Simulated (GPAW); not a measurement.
# XANES of LiMg at the Li K edge

LiMg in the hexagonal space group P6̄m2, with a = 3.108 Å and c = 5.025 Å. The nearest neighbours of the Li atom in question are six Mg at 3.09 Å and six Li at 3.11 Å. GPAW gave the spectrum, with LDA and dipole transitions into the empty bands. One of the 16 atoms of the repeated cell carries a core hole, and the excited electron sits in the lowest empty state. Each line is drawn as a Gaussian of 0.9 eV full width that widens to 3.5 eV at 25 eV.

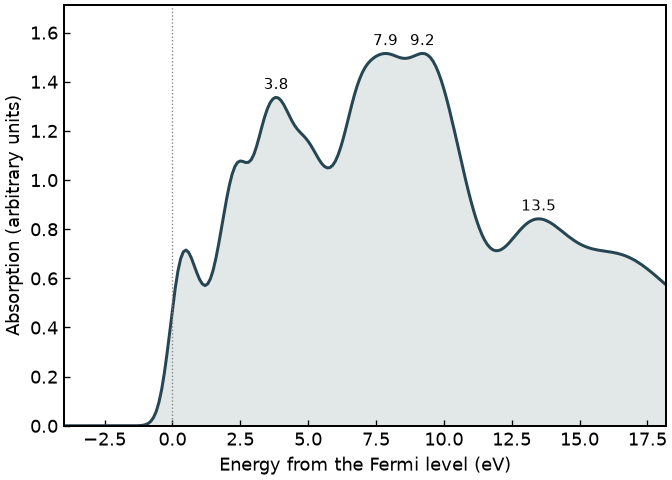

**Which states does this edge probe?** The curve maps the empty p states around the Li atom, as the electron comes from a 1s level.

**At what energy does the curve first reach half of its greatest height?** At about 1.7 eV.

With holes 7.4 Å apart the shape may not be converged with the size of the cell. The run says nothing on whether this crystal structure is the stable one.

Unless a measurement is named, the values are calculated.

What the underlying runs cost (GPAW, LDA, LiMg, cutoff 500 eV), all on 4 MPI ranks of Arm Neoverse V1, shared host:

| run | atoms | k-mesh | spectrum's k-mesh | empty bands | core hole | wall time |
| --- | --- | --- | --- | --- | --- | --- |
| SCF | 2 | 9×9×5 | – | – | – | 5.1 s |
| core-level spectrum | 16 | 3×3×3 | 4×4×4 | 202 | XCH | 6.7 min |
